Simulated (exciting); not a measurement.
# O K-edge absorption of LaGaO3, all-electron BSE, part 2 of 3

Aim: the O K absorption edge of LaGaO3 with the electron–hole interaction treated explicitly, and what each term of the kernel does.

exciting sodium; X-ray absorption, core-level Bethe-Salpeter equation, exchange and statically screened direct term, Tamm-Dancoff, all-electron LAPW+lo LDA.

So far. Step 3 (A richer basis for the empty states): Against the first ground state the total energy moves by -4 meV an atom and the gap by 0.00 eV.

**4. Screening, kernels and BSE for O atom 5**

The absorber has 2 Ga at 1.98 Å (bent, 162°, site symmetry 2).

input.xml

```
<input>
  <title>LaGaO3</title>
  <structure speciespath="." autormt="false" epslat="1.0e-5">
    <crystal>
      <basevect>5.2372814671 3.0237458648 8.4614376941</basevect>
      <basevect>-5.2372814671 3.0237458648 8.4614376941</basevect>
      <basevect>0.0000000000 -6.0474917298 8.4614376941</basevect>
    </crystal>
    <species speciesfile="La.xml" rmt="2.310">
      <atom coord="0.7500000000 0.7500000000 0.7500000000"/>
      <atom coord="0.2500000000 0.2500000000 0.2500000000"/>
    </species>
    <species speciesfile="Ga.xml" rmt="2.100">
      <atom coord="0.5000000000 0.5000000000 0.5000000000"/>
      <atom coord="0.0000000000 0.0000000000 0.0000000000"/>
    </species>
    <species speciesfile="O.xml" rmt="1.523">
      <atom coord="0.3048000000 0.7500000000 0.1952000000"/>
      <atom coord="0.7500000000 0.1952000000 0.3048000000"/>
      <atom coord="0.1952000000 0.3048000000 0.7500000000"/>
      <atom coord="0.6952000000 0.2500000000 0.8048000000"/>
      <atom coord="0.2500000000 0.8048000000 0.6952000000"/>
      <atom coord="0.8048000000 0.6952000000 0.2500000000"/>
    </species>
  </structure>
  <groundstate do="skip" xctype="LDA_PW" ngridk="3 3 3" rgkmax="6.5" gmaxvr="14" nempty="8" swidth="0.001" maxscl="100" epsengy="1e-5"/>
  <xs xstype="BSE" ngridk="2 2 2" ngridq="2 2 2" vkloff="0.097 0.273 0.493" rgkmax="6.5" nempty="68" gqmax="3" lmaxapwwf="5" lmaxemat="2" broad="0.01654" tevout="true">
    <energywindow intv="18.058 19.675" points="439"/>
    <screening screentype="full" nempty="97"/>
    <BSE xas="true" xasspecies="3" xasatom="1" xasedge="K" bsetype="singlet" nstlxas="1 64"/>
    <qpointset>
      <qpoint>0 0 0</qpoint>
    </qpointset>
    <plan>
      <doonly task="xsgeneigvec"/>
      <doonly task="writepmatxs"/>
      <doonly task="scrgeneigvec"/>
      <doonly task="scrwritepmat"/>
      <doonly task="screen"/>
      <doonly task="scrcoulint"/>
      <doonly task="exccoulint"/>
    </plan>
  </xs>
</input>
```

input.xml for the last start (plan only)

```
  <plan>
    <doonly task="bse"/>
  </plan>
```

Launch:

```sh
> OMP_NUM_THREADS=1 mpirun -n 2 exciting
> OMP_NUM_THREADS=2 exciting
```

Numbers of over 12 decimals in the logs are rounded to 6 here.

The log of the run:

```text
| EXCITING SODIUM started for task xsgeneigvec ( 301)                          =
One-shot GS runs for BSE calculations
One-shot GS runs for k+qmt/2 grids
Info(xsgeneigvec): Generating eigenvectors for Q-point      1
Info(xsgeneigvec): Generation of eigenvectors finished
| EXCITING SODIUM started for task writepmatxs ( 320)                          =
Info(writepmatxs): Momentum matrix elements finished
| EXCITING SODIUM started for task scrgeneigvec ( 401)                         =
One-shot GS runs for BSE calculations
One-shot GS runs for k+qmt/2 grids
Info(xsgeneigvec): Generating eigenvectors for Q-point      1
Using screening GS parameters.
Info(xsgeneigvec): Generation of eigenvectors finished
| EXCITING SODIUM started for task scrwritepmat ( 420)                         =
Info(writepmatxs): Momentum matrix elements finished
Info(scrwritepmat): Momentum matrix elements for screening finished
| EXCITING SODIUM started for task screen ( 430)                               =
Info(screenlauncher): Calculating screening for unshifted q-grid.
Info(screenlauncher): Number of q points:       4
Info(screenlauncher): lowest (partially)  unoccupied state:     43
Info(screenlauncher): highest (partially) occupied state  :     42
Info(screenlauncher): number of occupied states considered:   42
Info(screenlauncher): number of unoccupied states considered:   98
Info(screenlauncher): Starting loop over q-points
Info(screenlauncher): Screening for unshifted q-grid finished
Info(screenlauncher): Screening finished
| EXCITING SODIUM started for task scrcoulint ( 440)                           =
Info(scrcoulintlauncher): Setting up screened Coulomb interaction matrix W.
Info(scrcoulintlauncher): Using momentum transfer vectors from list :   1 to  1
Info(scrcoulintlauncher): Calculating screened Coulomb interaction matrix W
Info(scrcoulintlauncher): Momentum transfer list index: iqmt=  1
Info(scrcoulintlauncher): Momentum transfer: vqmtl=   0.000   0.000   0.000
Info(scrcoulintlauncher): Calculating RR block of W
Info(scrcoulint): Inspecting occupations...
Info(setranges_modxs): Number of non-reduced k-points:        8
Info(setranges_modxs): Number of states considered:      111
Info(setranges_modxs): Number of (partially) occupied states:        2
Info(setranges_modxs): Highest (partially) occupied states:       42
Info(setranges_modxs): Number of (partially) unoccupied states:       69
Info(setranges_modxs): Lowest (partially) unoccupied states:       43
Info(scrcoulint): Selecting transitions...
Info(select_transitions): Inspecting transitions in the  band interval:
  lowest occupied state:   1
  highest occupied state:   2
  lowest unoccupied state:  43
  highest unoccupied state: 106
  Opening gap with a scissor of:      0.000/H      0.000/eV
Info(select_transitions): Number of participating transitions:    1024
Info(scrcoulint): Size of file SCCLI will be about     0.008789 GB
Info(scrcoulint): Using q-grid
Info(scrcoulint): Number of reduced q-points:      4
Info(scrcoulint): Number of non-reduced q-points:      8
Info(scrcoulint): Calculating W(G1,G2,qr) fourier coefficients
Info(scrcoulint): Calculating W matrix elements
Info(scrcoulintlauncher): Screened coulomb interaction finished for iqmt=   1
| EXCITING SODIUM started for task exccoulint ( 441)                           =
Info(exccoulintlauncher): Setting up exchange interaction matrix V.
Info(exccoulintlauncher): Using momentum transfer vectors from list :   1 to  1
Info(exccoulintlauncher):Calculating exchange interaction matrix V
Info(exccoulintlauncher): Momentum transfer list index: iqmt=  1
Info(exccoulintlauncher): Momentum transfer: vqmtl=   0.000   0.000   0.000
Info(exccoulintlauncher): Calculating RR block of V
Info(exccoulint): Inspecting occupations...
Info(setranges_modxs): Number of non-reduced k-points:        8
Info(setranges_modxs): Number of states considered:      111
Info(setranges_modxs): Number of (partially) occupied states:        2
Info(setranges_modxs): Highest (partially) occupied states:       42
Info(setranges_modxs): Number of (partially) unoccupied states:       69
Info(setranges_modxs): Lowest (partially) unoccupied states:       43
Info(exccoulint): Selecting transitions...
Info(select_transitions): Inspecting transitions in the  band interval:
  lowest occupied state:   1
  highest occupied state:   2
  lowest unoccupied state:  43
  highest unoccupied state: 106
  Opening gap with a scissor of:      0.000/H      0.000/eV
Info(select_transitions): Number of participating transitions:    1024
Info(exccoulint): Size of file EXCLI will be about     0.008789 GB
Info(exccoulint): Generating plane wave matrix elements for momentum transfer iqmt=   1
  Timing (in seconds)	   :     317.813
Info(exccoulint): Generating V matrix elements
Info(exccoulint): Zeroing Coulomb potential at G+qmt index:  1
Info(exccoulintlauncher): Exchange interaction finished for iqmt=   1
| EXCITING SODIUM started for task bse ( 445)                                  =
Info(bselauncher): Init time:    1.600776
Info(bselauncher): Setting up and diagonalizing BSE Hamiltonian.
Info(bselauncher): Using momentum transfer vectors from list :   1 to  1
Info(bselauncher): Distributing qmt-points over   1 processes.
Info(bselauncher): BSE type: singlet
Info(bselauncher): Momentum transfer list index: iqmt=  1
Info(bselauncher): Momentum transfer: vqmtl=   0.000   0.000   0.000
Info(bse): Inspecting occupations...
Info(setranges_modxs): Number of non-reduced k-points:        8
Info(setranges_modxs): Number of states considered:      111
Info(setranges_modxs): Number of (partially) occupied states:        2
Info(setranges_modxs): Highest (partially) occupied states:       42
Info(setranges_modxs): Number of (partially) unoccupied states:       69
Info(setranges_modxs): Lowest (partially) unoccupied states:       43
Info(select_transitions): Inspecting transitions in the  band interval:
  lowest occupied state:   1
  highest occupied state:   2
  lowest unoccupied state:  43
  highest unoccupied state: 106
  Opening gap with a scissor of:      0.000/H      0.000/eV
Info(select_transitions): Number of participating transitions:    1024
Info(bse): Selecting transitions...
Info(bse):bsegap (eV):   504.078478
Info(bse): Assembling BSE matrix
  RR/RA blocks of global BSE-Hamiltonian:
  Size of the Hamiltonian:    1024
  Number of k-points:       8
  Distributing matrix to   1 processes
  Local matrix shape   1024 x  1024
Info(bse): max local RAM needed for BSE matrices ~     0.015625 GB
Info(setup_bse_block): Setting up RR part of hamiltonian
Info(setup_bse_block): Singlet spin state
Info(bse): Diagonalizing RR Hamiltonian (TDA)
Info(bse): Invoking Lapack routine ZHEEVR
      1024 eigen solutions found in the interval:
         i1=       1 i2=    1024
Info(bse): Writing excition energies and oscillator strengths to text file.
Info(makespectrum_dist): Making spectrum using formula for coupling with time reversed AR basis.
Info(makespectrum_dist): Using formalism for vanishing momentum transfer.
Info(writederived): Writing quantities derived from the macroscopic dielectric function.
Info(bselauncher): Spectrum finished for iqmt=  1
Info(bselauncher): All done for BSE type singlet
```

Run time: 10 min. Hardware: 2 MPI ranks of Arm Neoverse V2, shared host.

Wall time by task: xsgeneigvec 20 s, writepmatxs 8.7 s, scrgeneigvec 24 s, scrwritepmat 8.5 s, screen 1.8 min, scrcoulint 1.9 min, exccoulint 5.5 min, bse 2.7 s.

The O K spectrum of O atom 5 (energy from the Kohn–Sham onset, core level to the lowest empty state found on the meshes used, 503.38 eV; the ground-state mesh sets it, and the shifted mesh has its lowest transition 0.69 eV above it; Im ε scaled to the maximum of the singlet run; cut below the end of the band set):

```csv
E (eV),isotropic,ε ⊥ c,ε ∥ c
-4.0,0.02,0.02,0.02
-3.0,0.03,0.03,0.03
-2.0,0.05,0.05,0.05
-1.0,0.13,0.13,0.15
0.0,0.49,0.48,0.50
1.0,0.67,0.66,0.69
2.0,0.87,0.92,0.78
3.0,0.58,0.56,0.63
4.0,0.32,0.31,0.33
5.0,0.19,0.20,0.19
6.0,0.30,0.30,0.29
7.0,0.46,0.46,0.46
8.0,0.44,0.44,0.43
9.0,0.25,0.25,0.25
10.0,0.31,0.30,0.32
11.0,0.24,0.24,0.25
12.0,0.23,0.24,0.22
13.0,0.13,0.13,0.11
14.0,0.09,0.09,0.09
15.0,0.08,0.08,0.07
16.0,0.12,0.11,0.13
17.0,0.13,0.12,0.16
18.0,0.11,0.09,0.14
19.0,0.10,0.09,0.14
20.0,0.12,0.10,0.16
21.0,0.10,0.10,0.10
```

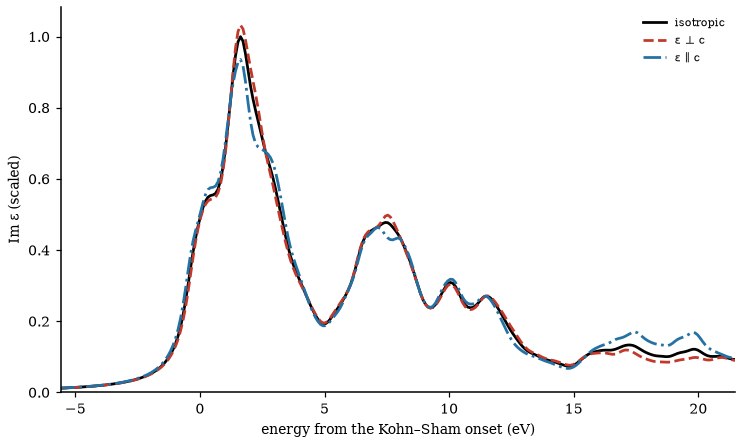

The O K edge of O atom 5.

Maxima (height): 1.6 eV (1.00), 7.4 eV (0.48), 10.0 eV (0.31), 11.5 eV (0.27) and 17.3 eV (0.13).

The Hamiltonian has 1024 rows. The lowest groups of eigenvalues and the brightest ones, on the scale above (the program counts from the shifted mesh's onset, 0.69 eV higher). Core spinors bring spin-forbidden partners, so dark means forbidden by spin or by symmetry, and the shifted mesh splits states that symmetry would keep together:

```
energy (eV)  states within 10 meV  relative strength
     -0.341                     2               0.49
     -0.247                     3               0.13
     -0.236                     1               0.17
     -0.182                     2               0.17
     -0.164                     2               0.14
     -0.095                     2              0.013
      1.184                     2               0.54
      1.388                     1               0.86
      1.525                     1               0.99
      1.657                     2               0.69
      1.698                     1               1.00
      6.354                     2               0.50
      7.999                     2               0.52
```

**5. Independent particles**

Edit input.xml of step 4 so:

```diff
@@ -29,3 +29,3 @@
     <screening screentype="full" nempty="97"/>
-    <BSE xas="true" xasspecies="3" xasatom="1" xasedge="K" bsetype="singlet" nstlxas="1 64"/>
+    <BSE xas="true" xasspecies="3" xasatom="1" xasedge="K" bsetype="IP" nstlxas="1 64"/>
     <qpointset>
@@ -34,9 +34,3 @@
     <plan>
-      <doonly task="xsgeneigvec"/>
-      <doonly task="writepmatxs"/>
-      <doonly task="scrgeneigvec"/>
-      <doonly task="scrwritepmat"/>
-      <doonly task="screen"/>
-      <doonly task="scrcoulint"/>
-      <doonly task="exccoulint"/>
+      <doonly task="bse"/>
     </plan>
```

Launch:

```sh
> OMP_NUM_THREADS=2 exciting
```

The log of the run:

```text
| EXCITING SODIUM started for task bse ( 445)                                  =
Info(bselauncher): Init time:    1.602777
Info(bselauncher): Setting up and diagonalizing BSE Hamiltonian.
Info(bselauncher): Using momentum transfer vectors from list :   1 to  1
Info(bselauncher): Distributing qmt-points over   1 processes.
Info(bselauncher): BSE type: IP
Info(bselauncher): Momentum transfer list index: iqmt=  1
Info(bselauncher): Momentum transfer: vqmtl=   0.000   0.000   0.000
Info(bse): Inspecting occupations...
Info(setranges_modxs): Number of non-reduced k-points:        8
[...]
highest unoccupied state: 106
  Opening gap with a scissor of:      0.000/H      0.000/eV
Info(select_transitions): Number of participating transitions:    1024
Info(bse): Selecting transitions...
Info(bse):bsegap (eV):   504.078478
Info(bse): IP requested, nothing much to do
Info(bse): Writing excition energies and oscillator strengths to text file.
Info(makespectrum_dist): Making spectrum using formula for coupling with time reversed AR basis.
Info(makespectrum_dist): Using formalism for vanishing momentum transfer.
Info(writederived): Writing quantities derived from the macroscopic dielectric function.
Info(bselauncher): Spectrum finished for iqmt=  1
Info(bselauncher): All done for BSE type IP
```

It took 3 s on 2 threads.

Maxima (height): 4.2 eV (0.66), 9.3 eV (0.53), 11.1 eV (0.52), 12.7 eV (0.42) and 18.0 eV (0.18); 1 lower ones aren't listed. The spectrum differs from the singlet run by 70 % r.m.s. Moving the earlier curve by +2.2 eV leaves 33 %. The highest maximum lies at 4.2 eV (0.66), against 1.6 eV (1.00).

**6. Exchange alone**

Edit input.xml of step 5 so:

```diff
@@ -29,3 +29,3 @@
     <screening screentype="full" nempty="97"/>
-    <BSE xas="true" xasspecies="3" xasatom="1" xasedge="K" bsetype="IP" nstlxas="1 64"/>
+    <BSE xas="true" xasspecies="3" xasatom="1" xasedge="K" bsetype="RPA" nstlxas="1 64"/>
     <qpointset>
```

Launch:

```sh
> OMP_NUM_THREADS=2 exciting
```

The log of the run:

```text
| EXCITING SODIUM started for task bse ( 445)                                  =
Info(bselauncher): Init time:    1.600542
Info(bselauncher): Setting up and diagonalizing BSE Hamiltonian.
Info(bselauncher): Using momentum transfer vectors from list :   1 to  1
Info(bselauncher): Distributing qmt-points over   1 processes.
Info(bselauncher): BSE type: RPA
Info(bselauncher): Momentum transfer list index: iqmt=  1
Info(bselauncher): Momentum transfer: vqmtl=   0.000   0.000   0.000
Info(bse): Inspecting occupations...
Info(setranges_modxs): Number of non-reduced k-points:        8
[...]
Info(setup_bse_block): Setting up RR part of hamiltonian
Info(setup_bse_block): Using RPA approximation
Info(bse): Diagonalizing RR Hamiltonian (TDA)
Info(bse): Invoking Lapack routine ZHEEVR
      1024 eigen solutions found in the interval:
         i1=       1 i2=    1024
Info(bse): Writing excition energies and oscillator strengths to text file.
Info(makespectrum_dist): Making spectrum using formula for coupling with time reversed AR basis.
Info(makespectrum_dist): Using formalism for vanishing momentum transfer.
Info(writederived): Writing quantities derived from the macroscopic dielectric function.
Info(bselauncher): Spectrum finished for iqmt=  1
Info(bselauncher): All done for BSE type RPA
```

The job ended after 4.5 s (2 threads).

Maxima (height): 4.3 eV (0.65), 9.4 eV (0.53), 11.1 eV (0.54), 12.8 eV (0.42) and 18.0 eV (0.18); 1 lower ones aren't listed. The spectrum differs from the independent-particle run by 3 % r.m.s.

**7. Broadening**

Changed against the first singlet run: half width (eV) from 0.45 to 0.11.

Edit input.xml of step 6 so:

```diff
@@ -26,6 +26,6 @@
   <groundstate do="skip" xctype="LDA_PW" ngridk="3 3 3" rgkmax="6.5" gmaxvr="14" nempty="8" swidth="0.001" maxscl="100" epsengy="1e-5"/>
-  <xs xstype="BSE" ngridk="2 2 2" ngridq="2 2 2" vkloff="0.097 0.273 0.493" rgkmax="6.5" nempty="68" gqmax="3" lmaxapwwf="5" lmaxemat="2" broad="0.01654" tevout="true">
-    <energywindow intv="18.058 19.675" points="439"/>
+  <xs xstype="BSE" ngridk="2 2 2" ngridq="2 2 2" vkloff="0.097 0.273 0.493" rgkmax="6.5" nempty="68" gqmax="3" lmaxapwwf="5" lmaxemat="2" broad="0.00404" tevout="true">
+    <energywindow intv="18.058 19.675" points="1199"/>
     <screening screentype="full" nempty="97"/>
-    <BSE xas="true" xasspecies="3" xasatom="1" xasedge="K" bsetype="RPA" nstlxas="1 64"/>
+    <BSE xas="true" xasspecies="3" xasatom="1" xasedge="K" bsetype="singlet" nstlxas="1 64"/>
     <qpointset>
```

Launch:

```sh
> OMP_NUM_THREADS=2 exciting
```

The log of the run:

```text
| EXCITING SODIUM started for task bse ( 445)                                  =
Info(bselauncher): Init time:    1.617371
Info(bselauncher): Setting up and diagonalizing BSE Hamiltonian.
Info(bselauncher): Using momentum transfer vectors from list :   1 to  1
Info(bselauncher): Distributing qmt-points over   1 processes.
Info(bselauncher): BSE type: singlet
Info(bselauncher): Momentum transfer list index: iqmt=  1
Info(bselauncher): Momentum transfer: vqmtl=   0.000   0.000   0.000
Info(bse): Inspecting occupations...
[...]
Info(setup_bse_block): Setting up RR part of hamiltonian
Info(setup_bse_block): Singlet spin state
Info(bse): Diagonalizing RR Hamiltonian (TDA)
Info(bse): Invoking Lapack routine ZHEEVR
      1024 eigen solutions found in the interval:
         i1=       1 i2=    1024
Info(bse): Writing excition energies and oscillator strengths to text file.
Info(makespectrum_dist): Making spectrum using formula for coupling with time reversed AR basis.
Info(makespectrum_dist): Using formalism for vanishing momentum transfer.
Info(writederived): Writing quantities derived from the macroscopic dielectric function.
Info(bselauncher): Spectrum finished for iqmt=  1
Info(bselauncher): All done for BSE type singlet
```

The job ended after 4.5 s (2 threads).

The spectrum differs from the singlet run by 30 % r.m.s. The highest maximum lies at 1.7 eV (1.83), against 1.6 eV (1.00). Only the width of each line changes; the area stays. A table step wider than the lines misses their tops.

```csv
E (eV),first run,this run
-3.0,0.03,0.01
-2.0,0.05,0.01
-1.0,0.13,0.04
0.0,0.49,0.56
1.0,0.67,0.50
2.0,0.87,0.81
3.0,0.58,0.70
4.0,0.32,0.28
5.0,0.19,0.07
6.0,0.30,0.24
7.0,0.46,0.51
8.0,0.44,0.62
9.0,0.25,0.16
10.0,0.31,0.43
11.0,0.24,0.20
12.0,0.23,0.24
13.0,0.13,0.09
14.0,0.09,0.07
15.0,0.08,0.03
16.0,0.12,0.12
17.0,0.13,0.16
18.0,0.11,0.10
19.0,0.10,0.10
20.0,0.12,0.14
21.0,0.10,0.12
```

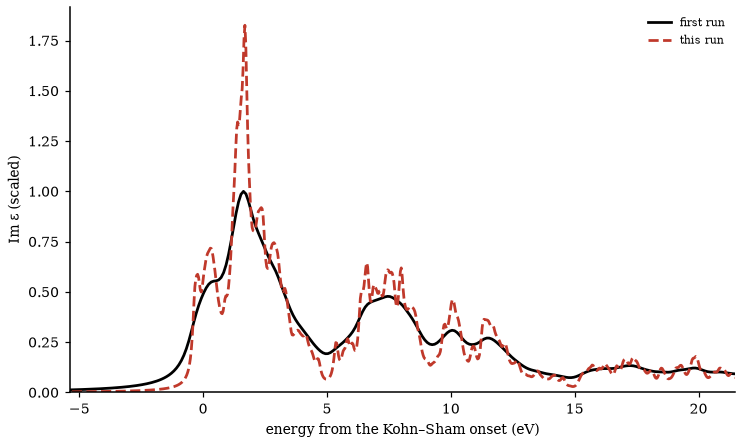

This run beside the first singlet run.

[end of part 2 of 3]

[Banner, clock and machine lines of the logs are left out without a mark of their own.]

[Logs are printed without paths, hosts, clocks, repeated set-up lines and the standing remarks that a program may print on its own settings, such as how far it seeks lower states.]

[Hosts, paths, dates, database ids (printed as entryN), source tags and the programs' standing remarks are cut or masked in the printed files.]
